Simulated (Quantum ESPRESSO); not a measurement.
# PbSe (Clausthalite): converging a phonon run

Which settings are enough for the phonons of PbSe (Clausthalite)?

Program: Quantum ESPRESSO 7.5. Level of theory: DFT LDA, scalar-relativistic, plane waves, PseudoDojo norm-conserving pseudopotentials. Results are calculated unless marked as measured.

## (1) The structure

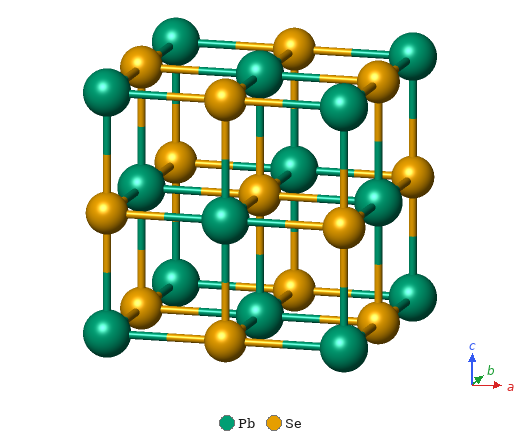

The cell as given, slightly off an axis (lead teal, selenium orange). This picture shows the conventional cell, with its axes. Some periodic images of atoms are drawn too.

## (2) A probe with smearing

A cheap run with smearing and empty bands tells whether the crystal has a gap, which decides between fixed occupations and smearing later on.

probe.in reads:

```
&control
   calculation = 'scf'
   prefix = 'x'
   outdir = './tmp'
   pseudo_dir = './pseudo'
   tprnfor = .true.
   tstress = .true.
   verbosity = 'high'
/
&system
   ibrav = 2
   celldm(1) = 11.56758053
   nat = 2
   ntyp = 2
   ecutwfc = 86.0
   occupations = 'smearing'
   smearing = 'gaussian'
   degauss = 0.01
/
&electrons
   conv_thr = 1.0d-07
   mixing_beta = 0.7
   electron_maxstep = 100
/
ATOMIC_SPECIES
 Pb    207.2000  Pb.upf
 Se     78.9710  Se.upf
ATOMIC_POSITIONS crystal
 Pb     0.000000000   0.000000000   0.000000000
 Se     0.500000000   0.500000000   0.500000000
K_POINTS automatic
 6 6 6 0 0 0
```

The run is started by

```bash
OMP_NUM_THREADS=1 mpirun -n 4 pw.x -nk 4 -in probe.in > probe.out
```

What it wrote:

```text
[banners, grids, parts of the stress and lines that vanish by symmetry left out]
Program PWSCF v.7.5
     bravais-lattice index     =            2
     lattice parameter (alat)  =      11.5676  a.u.
[...]
kinetic-energy cutoff     =      86.0000  Ry
     charge density cutoff     =     344.0000  Ry
     scf convergence threshold =      1.0E-07
[...]
Exchange-correlation= SLA  PW   NOGX NOGC
                           (   1   4   0   0   0   0   0)
[...]
48 Sym. Ops., with inversion, found
[...]
(     0          1          0      )
                  (     0          0          1      )
[...]
(  0.0000000  1.0000000  0.0000000 )
                  (  0.0000000  0.0000000  1.0000000 )
[...]
(     1          0         -1      )
                  (     0          0         -1      )
[...]
(  0.0000000 -1.0000000  0.0000000 )
[...]
(     0          1         -1      )
                  (     0          1          0      )
[...]
( -1.0000000  0.0000000  0.0000000 )
                  (  0.0000000  1.0000000  0.0000000 )
[...]
number of k points=    16  Gaussian smearing, width (Ry)=  0.0100
[...]
End of self-consistent calculation
[...]
the Fermi energy is     9.2164 ev
!    total energy              =    -382.96207424 Ry
[...]
convergence has been achieved in   7 iterations
[...]
atom    1 type  1   force =     0.00000000    0.00000000    0.00000000
     atom    2 type  2   force =     0.00000000    0.00000000    0.00000000
[...]
Total force =     0.000000     Total SCF correction =     0.000000
[...]
total   stress  (Ry/bohr**3)                   (kbar)     P=      -22.62
[...]
XML data file, charge density, pseudopotentials, collected wavefunctions

   JOB DONE.
```

The job ended after 7.4 s (4 MPI ranks of Arm Neoverse V1, shared host).

This step gave:

```yaml
volume_per_atom: 28.67 Å³
pressure: -2.262 GPa
gap_on_the_k_mesh: 0.1944 eV
```

A gap of 0.19 eV on this mesh is too small to trust, so smearing is kept; the start stands at -2.3 GPa.

## (3) Relaxing the cell and atoms

The relaxation runs at a cutoff a fifth above that of the response, since stress converges more slowly with the basis than frequencies do. Forces and stress are brought to rest with tight thresholds.

relax.in reads:

```
&control
   calculation = 'vc-relax'
   prefix = 'x'
   outdir = './tmp'
   pseudo_dir = './pseudo'
   tprnfor = .true.
   tstress = .true.
   forc_conv_thr = 2.0d-05
   etot_conv_thr = 1.0d-07
   nstep = 40
/
&system
   ibrav = 2
   celldm(1) = 11.56758053
   nat = 2
   ntyp = 2
   ecutwfc = 103
   occupations = 'smearing'
   smearing = 'gaussian'
   degauss = 0.002
/
&electrons
   conv_thr = 1.0d-11
   mixing_beta = 0.7
   electron_maxstep = 100
/
&ions
/
&cell
   press_conv_thr = 0.2
/
ATOMIC_SPECIES
 Pb    207.2000  Pb.upf
 Se     78.9710  Se.upf
ATOMIC_POSITIONS crystal
 Pb     0.000000000   0.000000000   0.000000000
 Se     0.500000000   0.500000000   0.500000000
K_POINTS automatic
 10 10 10 0 0 0
```

The run is started by

```bash
OMP_NUM_THREADS=1 mpirun -n 4 pw.x -nk 4 -in relax.in > relax.out
```

What it wrote:

```text
[banners, grids, parts of the stress and lines that vanish by symmetry left out]
[banner, memory and clock lines left out]
Program PWSCF v.7.5

[...]
kinetic-energy cutoff     =     103.0000  Ry
     charge density cutoff     =     412.0000  Ry
     scf convergence threshold =      1.0E-11
[...]
energy convergence thresh.=      1.0E-07
     force convergence thresh. =      2.0E-05
     press convergence thresh. =      2.0E-01
     Exchange-correlation= SLA  PW   NOGX NOGC
                           (   1   4   0   0   0   0   0)
[...]
48 Sym. Ops., with inversion, found
[...]
number of k points=    47  Gaussian smearing, width (Ry)=  0.0020
[...]
End of self-consistent calculation
[...]
the Fermi energy is     9.2196 ev
!    total energy              =    -382.96173908 Ry
[...]
convergence has been achieved in  11 iterations
[...]
atom    1 type  1   force =     0.00000000    0.00000000    0.00000000
     atom    2 type  2   force =     0.00000000    0.00000000    0.00000000
     Total force =     0.000000     Total SCF correction =     0.000000
[...]
total   stress  (Ry/bohr**3)                   (kbar)     P=      -21.15
[...]
number of bfgs steps    =   0
[...]
CELL_PARAMETERS (alat= 11.56758053)
[...]
ATOMIC_POSITIONS (crystal)
Pb               0.0000000000        0.0000000000        0.0000000000
Se               0.5000000000        0.5000000000        0.5000000000
[...]
New effective cutoffs (rho, wfc):  414.85  103.73
[...]
End of self-consistent calculation
[...]
the Fermi energy is     9.3931 ev
!    total energy              =    -382.96226083 Ry
[...]
convergence has been achieved in   7 iterations
[...]
atom    1 type  1   force =     0.00000000    0.00000000    0.00000000
     atom    2 type  2   force =    -0.00000000   -0.00000000   -0.00000000
     Total force =     0.000000     Total SCF correction =     0.000000
[...]
total   stress  (Ry/bohr**3)                   (kbar)     P=      -15.73
[...]
number of bfgs steps    =   1
[...]
CELL_PARAMETERS (alat= 11.56758053)
[...]
ATOMIC_POSITIONS (crystal)
Pb               0.0000000000        0.0000000000       -0.0000000000
Se               0.5000000000        0.5000000000        0.5000000000
[...]
New effective cutoffs (rho, wfc):  419.37  104.86
[...]
End of self-consistent calculation
[...]
the Fermi energy is     9.6586 ev
!    total energy              =    -382.96274186 Ry
[...]
convergence has been achieved in   8 iterations
[...]
atom    1 type  1   force =    -0.00000000   -0.00000000   -0.00000000
     atom    2 type  2   force =    -0.00000000    0.00000000   -0.00000000
     Total force =     0.000000     Total SCF correction =     0.000000
[...]
total   stress  (Ry/bohr**3)                   (kbar)     P=       -7.04
[...]
number of bfgs steps    =   2
[...]
CELL_PARAMETERS (alat= 11.56758053)
[...]
ATOMIC_POSITIONS (crystal)
[...]
New effective cutoffs (rho, wfc):  423.03  105.78
[...]
End of self-consistent calculation
[...]
the Fermi energy is     9.8744 ev
!    total energy              =    -382.96285433 Ry
[...]
convergence has been achieved in   8 iterations
[...]
atom    1 type  1   force =     0.00000000    0.00000000    0.00000000
     atom    2 type  2   force =     0.00000000    0.00000000    0.00000000
     Total force =     0.000000     Total SCF correction =     0.000000
[...]
total   stress  (Ry/bohr**3)                   (kbar)     P=        0.32
[...]
number of bfgs steps    =   3
[...]
CELL_PARAMETERS (alat= 11.56758053)
[...]
ATOMIC_POSITIONS (crystal)
[...]
New effective cutoffs (rho, wfc):  422.87  105.74
[...]
End of self-consistent calculation
[...]
the Fermi energy is     9.8650 ev
!    total energy              =    -382.96285455 Ry
[...]
convergence has been achieved in   6 iterations
[...]
atom    1 type  1   force =     0.00000000    0.00000000   -0.00000000
     atom    2 type  2   force =     0.00000000    0.00000000    0.00000000
     Total force =     0.000000     Total SCF correction =     0.000000
[...]
total   stress  (Ry/bohr**3)                   (kbar)     P=       -0.00
[...]
number of bfgs steps    =   4
[...]
small trust_radius: resetting bfgs history
[...]
CELL_PARAMETERS (alat= 11.56758053)
[...]
ATOMIC_POSITIONS (crystal)
[...]
New effective cutoffs (rho, wfc):  422.87  105.74
[...]
End of self-consistent calculation
[...]
the Fermi energy is     9.8651 ev
!    total energy              =    -382.96285455 Ry
[...]
convergence has been achieved in   2 iterations
[...]
atom    1 type  1   force =    -0.00000000   -0.00000000    0.00000000
     atom    2 type  2   force =     0.00000000    0.00000000    0.00000000
     Total force =     0.000000     Total SCF correction =     0.000000
[...]
total   stress  (Ry/bohr**3)                   (kbar)     P=       -0.00
[...]
bfgs converged in   6 scf cycles and   5 bfgs steps
[...]
End of BFGS Geometry Optimization
     Final enthalpy           =    -382.9628545500 Ry
     File ./tmp/x.bfgs deleted, as requested
[...]
CELL_PARAMETERS (alat= 11.56758053)
[...]
ATOMIC_POSITIONS (crystal)
Pb              -0.0000000000       -0.0000000000        0.0000000000
Se               0.5000000000        0.5000000000        0.5000000000
[...]
Final scf calculation at the relaxed structure.
[...]
kinetic-energy cutoff     =     103.0000  Ry
     charge density cutoff     =     412.0000  Ry
     scf convergence threshold =      1.0E-13
[...]
press convergence thresh. =      2.0E-01
     Exchange-correlation= SLA  PW   NOGX NOGC
                           (   1   4   0   0   0   0   0)
[...]
48 Sym. Ops., with inversion, found
[...]
number of k points=    47  Gaussian smearing, width (Ry)=  0.0020
[...]
c_bands:  1 eigenvalues not converged
[...]
End of self-consistent calculation
[...]
the Fermi energy is     9.8651 ev
!    total energy              =    -382.96284947 Ry
[...]
convergence has been achieved in  12 iterations
[...]
atom    1 type  1   force =     0.00000000    0.00000000   -0.00000000
     atom    2 type  2   force =    -0.00000000   -0.00000000   -0.00000000
     Total force =     0.000000     Total SCF correction =     0.000000
[...]
total   stress  (Ry/bohr**3)                   (kbar)     P=        0.00
[...]
XML data file, charge density, pseudopotentials, collected wavefunctions
```

Elapsed: 3.5 min, on 4 MPI ranks; 14 min of CPU time.

The steps of the relaxation:

```csv
step,energy less that of the first step (eV),largest force (eV/Å),pressure (GPa),volume (Å³)
1,0.0000,0.0000,-2.11,57.34
2,-0.0071,0.0000,-1.57,56.73
3,-0.0136,0.0000,-0.70,55.81
4,-0.0152,0.0000,0.03,55.09
5,-0.0152,0.0000,0.00,55.12
6,-0.0152,0.0000,0.00,55.12
7,-0.0151,0.0000,0.00,55.12
```

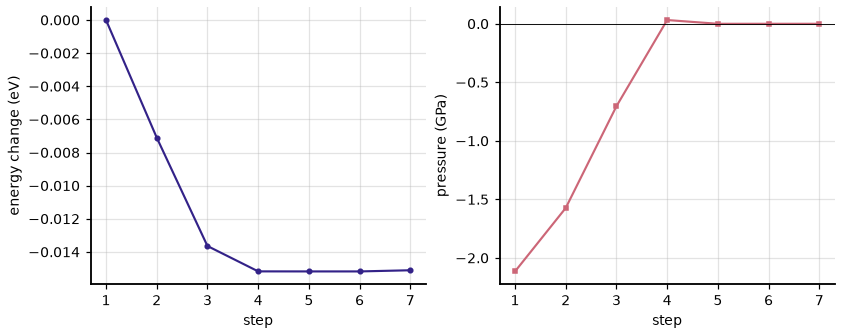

Energy and pressure along the relaxation.

```csv
"conventional cell, symmetrised",before,after,change
a (Å),6.121,6.041,-1.3 %
b (Å),6.121,6.041,-1.3 %
c (Å),6.121,6.041,-1.3 %
volume (Å³/atom),28.67,27.56,-3.9 %
```

Final coordinates:

```
CELL_PARAMETERS angstrom
-3.02058 0.00000 3.02058
0.00000 3.02058 3.02058
-3.02058 3.02058 0.00000
ATOMIC_POSITIONS crystal
Pb 0.00000 0.00000 0.00000
Se 0.50000 0.50000 0.50000
```

The last row of the table of steps is pw.x's closing run on a basis chosen anew for the final cell, so its energy can jump.

Read from the output:

```
volume per atom   : 27.56 Å³
pressure          : 0 GPa
gap on the k-mesh : 0.05780 eV
```

The volume changes by -3.9 % from the cell with which this run began.

## (4) Self-consistent run for the response

Perturbation theory inherits every error of the wavefunctions, so the threshold is set near the limit of the arithmetic. Smearing stays on, as the first look found no gap above 0.3 eV.

scf.in reads:

```
&control
   calculation = 'scf'
   prefix = 'x'
   outdir = './tmp'
   pseudo_dir = './pseudo'
   tprnfor = .true.
   tstress = .true.
/
&system
   ibrav = 2
   celldm(1) = 11.41614124
   nat = 2
   ntyp = 2
   ecutwfc = 86.0
   occupations = 'smearing'
   smearing = 'gaussian'
   degauss = 0.002
/
&electrons
   conv_thr = 1.0d-12
   mixing_beta = 0.7
   electron_maxstep = 100
/
ATOMIC_SPECIES
 Pb    207.2000  Pb.upf
 Se     78.9710  Se.upf
ATOMIC_POSITIONS crystal
 Pb     0.000000000   0.000000000   0.000000000
 Se     0.500000000   0.500000000   0.500000000
K_POINTS automatic
 12 12 12 0 0 0
```

The run is started by

```bash
OMP_NUM_THREADS=1 mpirun -n 4 pw.x -nk 4 -in scf.in > scf.out
```

What it wrote:

```text
[banners, grids, parts of the stress and lines that vanish by symmetry left out]
[banner, memory and clock lines left out]
Program PWSCF v.7.5

[...]
kinetic-energy cutoff     =      86.0000  Ry
     charge density cutoff     =     344.0000  Ry
     scf convergence threshold =      1.0E-12
[...]
Exchange-correlation= SLA  PW   NOGX NOGC
                           (   1   4   0   0   0   0   0)
[...]
48 Sym. Ops., with inversion, found
[...]
number of k points=    72  Gaussian smearing, width (Ry)=  0.0020
[...]
End of self-consistent calculation
[...]
the Fermi energy is     9.8653 ev
!    total energy              =    -382.96279847 Ry
[...]
convergence has been achieved in  12 iterations
[...]
atom    1 type  1   force =     0.00000000    0.00000000    0.00000000
     atom    2 type  2   force =     0.00000000    0.00000000    0.00000000
     Total force =     0.000000     Total SCF correction =     0.000000
[...]
total   stress  (Ry/bohr**3)                   (kbar)     P=        0.02
[...]
XML data file, charge density, pseudopotentials, collected wavefunctions
```

It took 38 s on 4 MPI ranks; 2.5 min of CPU time.

This step gave:

| Quantity | Value |
| --- | --- |
| pressure | 0.002 GPa |
| gap on the k-mesh | 0.05770 eV |

The cell stands at 0.002 GPa, close enough for phonons.

## (5) Zone-centre response

At q = 0 one unit cell holds all displacements; symmetry groups them into irreducible representations that are solved one by one. With smeared occupations no response to a homogeneous field can be asked.

ph.in reads:

```
phonons
&inputph
   prefix = 'x'
   outdir = './tmp'
   fildyn = 'g.dyn'
   tr2_ph = 1.0d-18
   alpha_mix(1) = 0.4
   nmix_ph = 8
/
0.000000000000 0.000000000000 0.000000000000
```

The run is started by

```bash
OMP_NUM_THREADS=1 mpirun -n 4 ph.x -nk 4 -in ph.in > ph.out
```

What it wrote:

```text
[banners, grids, parts of the stress and lines that vanish by symmetry left out]
[banner, memory and clock lines left out]
Program PHONON v.7.5

     ./tmp/x.save/

     IMPORTANT: XC functional enforced from input :
     Exchange-correlation= PW
                           (   1   4   0   0   0   0   0)
     Any further DFT definition will be discarded
     Please, verify this is what you really want

     G-vector sticks info

     Reading collected, re-writing distributed wavefunctions in ./tmp/

     Number and degeneracy of irreps per q-point
       N         xq(1)         xq(2)         xq(3)   N irreps
       1   0.000000000   0.000000000   0.000000000       2
        3   3

     Calculation of q =    0.0000000   0.0000000   0.0000000

     phonons

     bravais-lattice index     =            2
     lattice parameter (alat)  =      11.4161  a.u.
     unit-cell volume          =     371.9615 (a.u.)^3
     number of atoms/cell      =            2
     number of atomic types    =            2
     kinetic-energy cut-off    =      86.0000  Ry
     charge density cut-off    =     344.0000  Ry
     convergence threshold     =      1.0E-18
     beta                      =       0.4000
     number of iterations used =            8
     Exchange-correlation= PW
                           (   1   4   0   0   0   0   0)

     celldm(1)=   11.41614  celldm(2)=    0.00000  celldm(3)=    0.00000
     celldm(4)=    0.00000  celldm(5)=    0.00000  celldm(6)=    0.00000

     crystal axes: (cart. coord. in units of alat)
               a(1) = ( -0.5000  0.0000  0.5000 )
               a(2) = (  0.0000  0.5000  0.5000 )
               a(3) = ( -0.5000  0.5000  0.0000 )

     reciprocal axes: (cart. coord. in units 2 pi/alat)
               b(1) = ( -1.0000 -1.0000  1.0000 )
               b(2) = (  1.0000  1.0000  1.0000 )
               b(3) = ( -1.0000  1.0000 -1.0000 )

     Atoms inside the unit cell:

     Cartesian axes

     site n.  atom      mass           positions (alat units)
        1  Pb    207.2000   tau(    1) = (    0.00000    0.00000    0.00000  )
        2  Se     78.9710   tau(    2) = (   -0.50000    0.50000    0.50000  )

     Computing dynamical matrix for
                    q = (   0.0000000   0.0000000   0.0000000 )

     49 Sym.Ops. (with q -> -q+G )

     G cutoff = 1135.6313  (  39957 G-vectors)     FFT grid: ( 48, 48, 48)

     number of k points=    72  Gaussian smearing, width (Ry)=  0.0020
                       cart. coord. in units 2pi/alat
        k(    1) = (   0.0000000   0.0000000   0.0000000), wk =   0.0011574
        k(    2) = (  -0.0833333   0.0833333  -0.0833333), wk =   0.0092593
        k(    3) = (  -0.1666667   0.1666667  -0.1666667), wk =   0.0092593
        [... further k-points left out ...]

     PseudoPot. # 1 for Pb read from file:
     ./pseudo/Pb.upf
     Pseudo is Norm-conserving + core correction, Zval = 14.0
     Using radial grid of 1638 points,  6 beta functions with:
                l(1) =   0
                l(2) =   0
                l(3) =   1
                l(4) =   1
                l(5) =   2
                l(6) =   2

     PseudoPot. # 2 for Se read from file:
     ./pseudo/Se.upf
     Pseudo is Norm-conserving + core correction, Zval = 16.0
     Using radial grid of 1198 points,  6 beta functions with:
                l(1) =   0
                l(2) =   0
                l(3) =   1
                l(4) =   1
                l(5) =   2
                l(6) =   2

     Mode symmetry, O_h (m-3m)  point group:

     Atomic displacements:
     There are    2 irreducible representations

     Representation     1      3 modes -  To be done

     Representation     2      3 modes -  To be done

     Alpha used in Ewald sum =   2.8000

     Representation #   1 modes #   1   2   3

     Self-consistent Calculation
      iter #   1   av.it.:  10.6
      thresh= 1.000E-02 alpha_mix =  0.400 |ddv_scf|^2 =  4.041E-06
      iter #   2   av.it.:  15.7
      thresh= 2.010E-04 alpha_mix =  0.400 |ddv_scf|^2 =  6.092E-08
      iter #   3   av.it.:  16.3
      thresh= 2.468E-05 alpha_mix =  0.400 |ddv_scf|^2 =  2.546E-09
      iter #   4   av.it.:  15.4
      thresh= 5.046E-06 alpha_mix =  0.400 |ddv_scf|^2 =  6.803E-10
      iter #   5   av.it.:  15.9
      thresh= 2.608E-06 alpha_mix =  0.400 |ddv_scf|^2 =  2.046E-12
      iter #   6   av.it.:  16.1
      thresh= 1.430E-07 alpha_mix =  0.400 |ddv_scf|^2 =  3.686E-14
      iter #   7   av.it.:  15.8
      thresh= 1.920E-08 alpha_mix =  0.400 |ddv_scf|^2 =  5.836E-15
      iter #   8   av.it.:  16.2
      thresh= 7.640E-09 alpha_mix =  0.400 |ddv_scf|^2 =  9.609E-17
      iter #   9   av.it.:  16.4
      thresh= 9.802E-10 alpha_mix =  0.400 |ddv_scf|^2 =  6.403E-19

     End of self-consistent calculation

     Convergence has been achieved

     Representation #   2 modes #   4   5   6

     Self-consistent Calculation
      iter #   1   av.it.:   8.0
      thresh= 1.000E-02 alpha_mix =  0.400 |ddv_scf|^2 =  1.648E-06
      iter #   2   av.it.:  15.4
      thresh= 1.284E-04 alpha_mix =  0.400 |ddv_scf|^2 =  8.388E-09
      iter #   3   av.it.:  15.8
      thresh= 9.159E-06 alpha_mix =  0.400 |ddv_scf|^2 =  1.280E-09
      iter #   4   av.it.:  15.8
      thresh= 3.577E-06 alpha_mix =  0.400 |ddv_scf|^2 =  1.028E-10
      iter #   5   av.it.:  15.6
      thresh= 1.014E-06 alpha_mix =  0.400 |ddv_scf|^2 =  3.183E-12
      iter #   6   av.it.:  15.1
      thresh= 1.784E-07 alpha_mix =  0.400 |ddv_scf|^2 =  2.732E-14
      iter #   7   av.it.:  15.2
      thresh= 1.653E-08 alpha_mix =  0.400 |ddv_scf|^2 =  3.428E-15
      iter #   8   av.it.:  16.1
      thresh= 5.855E-09 alpha_mix =  0.400 |ddv_scf|^2 =  1.017E-16
      iter #   9   av.it.:  16.1
      thresh= 1.008E-09 alpha_mix =  0.400 |ddv_scf|^2 =  3.829E-19

     End of self-consistent calculation

     Convergence has been achieved

     Number of q in the star =    1
     List of q in the star:
          1   0.000000000   0.000000000   0.000000000

     Diagonalizing the dynamical matrix

     q = (    0.000000000   0.000000000   0.000000000 )

 **************************************************************************
     freq (    1) =      -0.032598 [THz] =      -1.087367 [cm-1]
     freq (    2) =      -0.032598 [THz] =      -1.087367 [cm-1]
     freq (    3) =      -0.032598 [THz] =      -1.087367 [cm-1]
     freq (    4) =       1.394095 [THz] =      46.502019 [cm-1]
     freq (    5) =       1.394095 [THz] =      46.502019 [cm-1]
     freq (    6) =       1.394095 [THz] =      46.502019 [cm-1]
 **************************************************************************

     Mode symmetry, O_h (m-3m)  point group:

     freq (   1-   3) =         -1.1  [cm-1]   --> T_1u G_15  G_4- I
     freq (   4-   6) =         46.5  [cm-1]   --> T_1u G_15  G_4- I
```

The job ended after 10 min (4 MPI ranks).

Read from the output:

```yaml
largest_acoustic_frequency_at_the_zone_centre_before_the_sum_rule: -1.09 cm⁻¹
highest_optical_zone_centre_mode_no_lo_to_term: 46.5 cm⁻¹
lowest_optical_zone_centre_mode: 46.5 cm⁻¹
```

The acoustic modes at Γ come out as far as 1.1 cm⁻¹ from zero, where they should vanish, a small numerical error.

(Continued in part 2 of 6.)

[Host names and launcher messages were left out of these logs when they were recorded.]

[Logs are printed without paths, hosts, clocks, repeated set-up lines and the standing remarks that a program may print on its own settings, such as how far it seeks lower states.]

[Hosts, paths, dates, database ids (printed as entryN), source tags and the programs' standing remarks are cut or masked in the printed files.]
